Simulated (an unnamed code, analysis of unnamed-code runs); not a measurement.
# V_As (site 1) in monolayer As2S3: energy, spin and levels, part 3 of 3

Question: what does V_As (site 1) cost in monolayer As2S3, which spin state does it take, and where do its states lie against the vacuum level? Model: a cell of 40 host atoms with 1 As taken out, with vacuum above and below.

unnamed code; plane-wave PAW DFT, PBE; supercells relaxed in a periodic cell with vacuum, the primitive cell and the final single points with the Coulomb interaction cut along the normal.

So far. Step 4 (Band edges against the vacuum level): The band edges were searched for over the zone, on the density of this mesh. The valence top lies 5.77 eV and the conduction bottom 3.48 eV below the vacuum level: a gap of 2.29 eV. Step 5 (Relaxing the neutral defect): With the common shift of the atoms taken out, the largest displacement is 1.38 Å, and the sheet with its defect is 0.81 Å thicker than the perfect one.

## 6. Energies and states on the vacuum scale

Level of this step: plane-wave PAW DFT, PBE, Coulomb cut-off along the normal; single point of a defect in a monolayer on the structure relaxed with PBE (unnamed code).

Single points with the cut-off give energies without the images along the normal, and levels against the vacuum; the images in the plane remain.

The cell differs from the one that the last finished run ended in (c 17.000 → 32.000 Å).

Contents of q0_M1.point.pbe/input.yaml:

```yaml
crystal:
  lattice:
    - [18.18153848, 0.0139452, 0.0]
    - [-0.00948043, 11.84510691, 0.0]
    - [0.0, 0.0, 32.0]
  atoms:
    - { symbol: As, position: [0.0036935, 0.01238277, 0.5292791] }
    - { symbol: As, position: [0.08026167, 0.25862744, 0.47670144] }
[... 7 atom lines left out ...]
    - { symbol: S, position: [0.48298613, 0.48770019, 0.47924704] }
[... 2 atom lines left out ...]
    - { symbol: As, position: [0.35025134, 0.51531424, 0.48304937] }
[... 3 atom lines left out ...]
    - { symbol: S, position: [0.36857789, 0.69875603, 0.49834665] }
[... 10 atom lines left out ...]
    - { symbol: S, position: [0.55146685, 0.29093001, 0.50624607] }
[... 2 atom lines left out ...]
    - { symbol: As, position: [0.5582303, 0.75121846, 0.48002933] }
[... 3 atom lines left out ...]
    - { symbol: S, position: [0.53992811, 0.58728507, 0.51978602] }
[... 3 atom lines left out ...]
    - { symbol: S, position: [0.94479193, 0.97398201, 0.46767697] }
  periodic: [true, true, false]
basis:
  ecutwfc: 420
  xc_grid: 2
hamiltonian:
  xc: pbe
kpoints:
  mp_grid: { grid: [1, 1, 1] }
magnetization:
  spin_polarized: true
  initial_magnetization: 1
  spin_locking: { lock_magnetization: hard }
scf:
  occupations: { method: fixed }
  max_iter: 80
output:
  forces: true
  eigenvalues: true
  eigenstates: { localisation: true }
  populations: true
  band_densities: [{ bands: [v1, v1] }, { bands: [c1, c1] }]
  write_density: true
  write_potential: true
  volumetric_format: npy
checkpoint:
  write: "../q0_M1.point.pbe.run"
  compress: false
  write_wavefunctions: false
  write_every: 100000
```

On the command line:

```
$ dft run input.yaml --threads 4 --pin off --max-ram 9420MiB --backend cpu --events-out ev --progress --plain --runs-dir out
```

Numbers of over 12 decimals in the logs are rounded to 6 here.

What it wrote:

```text
[...]
Crystal: 39 atoms, lattice volume = 6891.597 Å³
Basis set: ecut = 420 eV, 134697 PW (Γ), exchange–correlation on 250×160×432 points (8 copies of the dense FFT grid, shifted against one another)
Bands: 224, of which v1, the nominal top of the filled ones, is band 185 counted from 1 (184 counted from 0)
Symmetry: 1 space group operations
[...]
k-points: 1
[...]
Starting moments: Σ|m| = 1 μB on 39 of 39 sites
[...]
SCF iter   1: F=—  HF=-94500.800610 eV  |F-HF|=—  |Δ(HF+E_count)|=         —  Δρ=7.58e-3 (↑7.58e-3 ↓7.55e-3)  dr2=2.19e1  dr2_m=9.78e-2  M=1.000 μB ∫|m|=1.043 μB  β_m=0.30  ethr=3.10e-3  ⟨swp⟩=6.0  Hψ=1634  notcnv=0  defer=64
[...]
SCF iter  16: F=-94495.371329 eV  HF=-94495.371329 eV  |F-HF|=8.73e-10  |Δ(HF+E_count)|=   1.02e-9  Δρ=5.39e-8 (↑5.39e-8 ↓5.05e-8)  dr2=6.83e-10  dr2_m=8.89e-11  M=1.000 μB ∫|m|=1.128 μB  ethr=1.00e-12  ⟨swp⟩=7.5  Hψ=2169  notcnv=0
SCF 1 converged in 16 iterations: F = -94495.371329 eV  dr2 = 6.83e-10
[...]
SCF converged after 16 iterations
[...]
the last check of whether an eigenvalue changes by more than its tolerance under the output density was not made (no_room)
Magnetization: 1.0000 μB (185.0000 up, 184.0000 down)
Absolute magnetization: 1.1268 μB (∫|ρ↑−ρ↓|, with the PAW one-centre terms)
[...]
Per-site moments (μB) at R_I (Å): [(-3.7355790077282424e-5, 0.944223), (-1.2900219158020313e-5, 0.942863), (0.000154998, 0.943893), [... 36 left out ...]
Free energy (F): -94495.371329 eV
[...]
Internal energy: -94495.371329 eV  (E = F + TS)
E sigma→0 (E₀):  -94495.371329 eV
Fermi energy:    -5.560655 (↑ -5.560655, ↓ -5.893697) eV
[...]
--- Forces (eV/Å), atoms counted from 1 ---
  atom   1  As     0.00945361    -0.00389592     0.00507787
  atom   2  As     0.00120276    -0.01361437     0.01041353
  [... 4 atoms left out ...]
  atom   7  S     -0.01190105    -0.00922179    -0.00690425
  [... 1 atom left out ...]
  atom   9  S     -0.01444792    -0.01935776    -0.00705629
  atom  10  S      0.00901205     0.00983568    -0.01095491
  [... 2 atoms left out ...]
  atom  13  As    -0.00218842     0.01960195     0.01591484
  [... 3 atoms left out ...]
  atom  17  S     -0.02343196    -0.00843376    -0.00142625
  [... 4 atoms left out ...]
  atom  22  As     0.00389803     0.00958265    -0.00068510
  [... 5 atoms left out ...]
  atom  28  S     -0.00043758    -0.00785841    -0.00298138
  [... 2 atoms left out ...]
  atom  31  As     0.01225960     0.01353877     0.00342890
  [... 3 atoms left out ...]
  atom  35  S      0.00507973    -0.01794064     0.01000607
  [... 1 atom left out ...]
  atom  37  S      0.00078742    -0.00584773    -0.02057415
  [... 2 atoms left out ...]
  max |Σ_I F_I| component: 5.79e-6 eV/Å
--- Band table (eV) ---
[...]
° read free of the cell's end (the report's vacuum.weakly_bound_levels)
--- Löwdin populations: 39 sites ---
  site symbol       q [e]    m [muB]
     0     As     14.5332    -0.0001
     1     As     14.5201    -0.0001
  [... 4 atoms left out ...]
     6      S      6.2001     0.0015
  [... 1 atom left out ...]
     8      S      6.1851     0.0134
     9      S      5.9441     0.2442
  [... 2 atoms left out ...]
    12     As     14.5700     0.0437
  [... 3 atoms left out ...]
    16      S      6.1709     0.0025
  [... 4 atoms left out ...]
    21     As     14.5277    -0.0154
  [... 5 atoms left out ...]
    27      S      6.2176     0.5230
  [... 2 atoms left out ...]
    30     As     14.5491     0.0038
  [... 3 atoms left out ...]
    34      S      6.0157     0.0078
  [... 1 atom left out ...]
    36      S      6.2221     0.0124
  [... 2 atoms left out ...]
  spilling = 0.006602 (of n_electrons = 369.000000)
--- Band densities, each state counted as filled ---
  window                                       electrons  max residual (eV)  cut levels
  bands: [v1, v1]                    1.000000 + 1.000000             2.4e-4           0
  bands: [c1, c1]                    1.000000 + 1.000000             3.6e-4           0
```

Elapsed: 3.3 min, on 4 threads of Arm Neoverse V1, shared host; peak memory 8.1 GiB; 13 min of CPU time.

With the cut-off the largest force on the relaxed structure is 0.030 eV/Å, so the structure stays at rest.

From eigenstates.tsv, first k-point; energies on the run's zero. The participation number counts the atoms that a state is spread over, of 39; bands count from 0.

| spin | band | energy (eV) | occupation | participation | largest share on | share |
| --- | --- | --- | --- | --- | --- | --- |
| down | 178 | -6.117 | 1.00 | 15.5 | S35 | 0.13 |
| down | 179 | -6.099 | 1.00 | 15.5 | S26 | 0.15 |
| down | 180 | -6.098 | 1.00 | 20.3 | S16 | 0.10 |
| down | 181 | -6.010 | 1.00 | 17.0 | S16 | 0.14 |
| down | 182 | -5.914 | 1.00 | 21.6 | S16 | 0.09 |
| down | 183 | -5.894 | 1.00 | 9.5 | S27 | 0.26 |
| down | 184 | -4.990 | 0.00 | 4.3 | S28 | 0.42 |
| down | 185 | -3.501 | 0.00 | 13.1 | As13 | 0.18 |
| down | 186 | -3.401 | 0.00 | 25.1 | As2 | 0.06 |
| down | 187 | -3.273 | 0.00 | 24.2 | As33 | 0.10 |
| down | 188 | -3.220 | 0.00 | 21.3 | As4 | 0.09 |
| up | 179 | -6.117 | 1.00 | 19.4 | S26 | 0.12 |
| up | 180 | -6.113 | 1.00 | 19.9 | S7 | 0.12 |
| up | 181 | -6.023 | 1.00 | 15.6 | S16 | 0.15 |
| up | 182 | -5.939 | 1.00 | 10.9 | S27 | 0.25 |
| up | 183 | -5.922 | 1.00 | 20.5 | S16 | 0.10 |
| up | 184 | -5.561 | 1.00 | 5.7 | S28 | 0.33 |
| up | 185 | -3.572 | 0.00 | 10.0 | As13 | 0.21 |
| up | 186 | -3.409 | 0.00 | 24.8 | As2 | 0.06 |
| up | 187 | -3.285 | 0.00 | 24.3 | As33 | 0.10 |
| up | 188 | -3.240 | 0.00 | 21.9 | As4 | 0.08 |
| up | 189 | -3.216 | 0.00 | 27.0 | As11 | 0.08 |

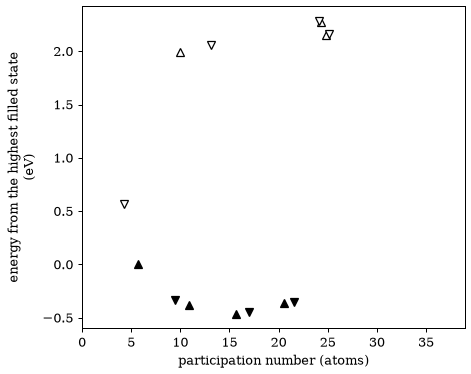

States next to the filling edge at the first k-point: energy against spread. Filled marks are occupied, open marks empty; triangles up and down are the spins.

Under PBE at the zone centre alone, the highest filled state is spin up, spread over 6 of 39 atoms, and the lowest empty one, 0.57 eV above it, is spin down, spread over 4 of 39 atoms.

Löwdin populations of the atoms near the centre, and their excess over far atoms of the same element, which can also hold differences between inequivalent host sites (the log counts sites from 0):

| atom | distance from the centre (Å) | electrons | excess |
| --- | --- | --- | --- |
| S35 | 1.26 | 6.016 | -0.196 |
| S10 | 1.49 | 5.944 | -0.268 |
| S28 | 2.73 | 6.218 | 0.006 |
| As13 | 3.02 | 14.570 | 0.042 |
| S17 | 3.43 | 6.171 | -0.041 |
| As31 | 3.45 | 14.549 | 0.021 |
| S9 | 3.64 | 6.185 | -0.027 |
| S37 | 4.35 | 6.222 | 0.010 |

The largest moments in the atoms' spheres: S28 0.31, S10 0.13, S26 0.04, As13 0.02, S20 0.01, S37 0.01 μB.

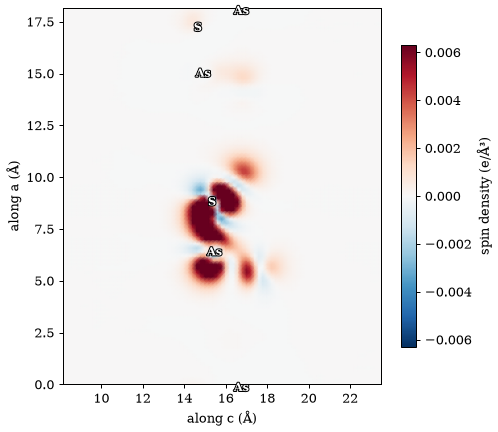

Spin density in the ca plane at fractional y = 0.502, through the centre, with atoms of S and As within 0.45 Å of it. The far vacuum is left out of the map.

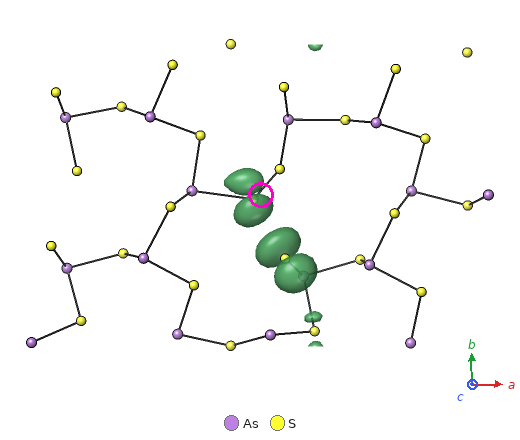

Surface of spin density = 0.029 e/Å³, which holds about 50 % of the integral of its size. A ring marks the centre wherever it is empty. Bonds to atoms that aren't drawn are left out.

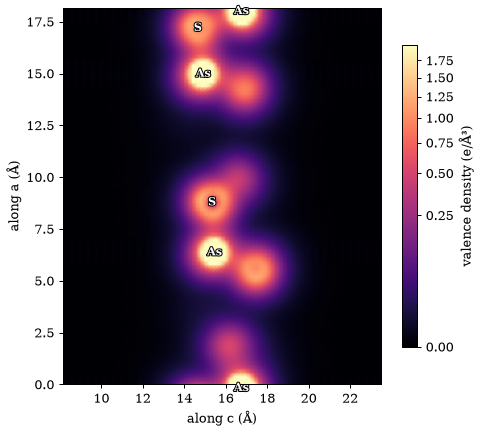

Valence density in the ca plane at fractional y = 0.502, through the centre, with atoms of S and As within 0.45 Å of it. It is the smooth field of the valence electrons, not physical close to the nuclei. The colour scale is stretched toward low values. The far vacuum is left out of the map.

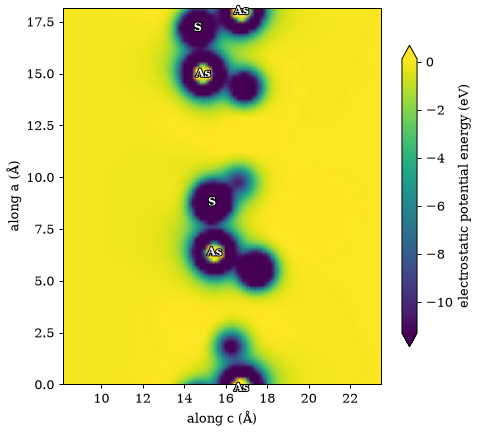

Electrostatic potential energy in the ca plane at fractional y = 0.502, through the centre, with atoms of S and As within 0.45 Å of it. With pseudopotentials it is smooth inside the atoms' cores, unlike the true potential. The far vacuum is left out of the map.

Formation energy from total energies, with As (grey arsenic (A7)) as references:

| total moment (μB) | formation energy (eV) |
| --- | --- |
| 1 | 1.60 |

At the limits that the elements set: 1.60 eV (As-rich) and 1.24 eV (S-rich); other compounds of these elements are not counted.

Levels in the gap that spread over about a quarter of the atoms at most (wider ones, and those within about 0.1 eV of an edge, are left out):

| spin | occupation | above the perfect sheet's valence top (eV) | atoms it spreads over |
| --- | --- | --- | --- |
| down | 0.00 | 0.78 | 4.3 |
| up | 1.00 | 0.21 | 5.7 |

## 7. What came out

| Quantity | Value |
| --- | --- |
| valence top of the perfect sheet below vacuum | 5.77 eV |
| gap of the perfect sheet (PBE) | 2.29 eV |
| largest displacement, common shift taken out | 1.38 Å |
| atoms nearest to the centre | S 1.26, S 1.49, S 2.73, As 3.02, S 3.43, As 3.45 Å |
| formation energy, elements as references (PBE) | 1.60 eV |
| moment of the lowest state among those obtained | 1 μB |
| levels over 0.1 eV inside the gap, on about a quarter of the atoms or fewer | 2 |

What this shows: Under PBE the neutral defect costs 1.60 eV against the perfect sheet and the elements' reference phases, with the moment held at 1 μB, the only one obtained. 2 localised Kohn–Sham levels lie inside the gap, counting those on about a quarter of the atoms or fewer and clear of the band edges; the highest filled one is 0.21 eV above the valence top; the lowest empty one is 1.51 eV below the conduction bottom. Not obtained: single point, charge 0, PBE0 at 1 μB (refused). What this leaves open: the images lie 11.8 Å apart in the plane; semilocal functionals make the gap too small and spread bound carriers; Kohn–Sham levels are not transition levels, and excitons, strong in sheets, are left out; a free-standing sheet, no substrate.

[Logs are printed without paths, hosts, clocks, repeated set-up lines and the standing remarks that a program may print on its own settings, such as how far it seeks lower states.]

[Hosts, paths, dates, database ids (printed as entryN), source tags and the programs' standing remarks are cut or masked in the printed files.]

[Maps of the electrostatic potential energy from the unnamed code leave out the sawtooth potential of an applied field or a dipole correction, so their vacuum need not be flat.]
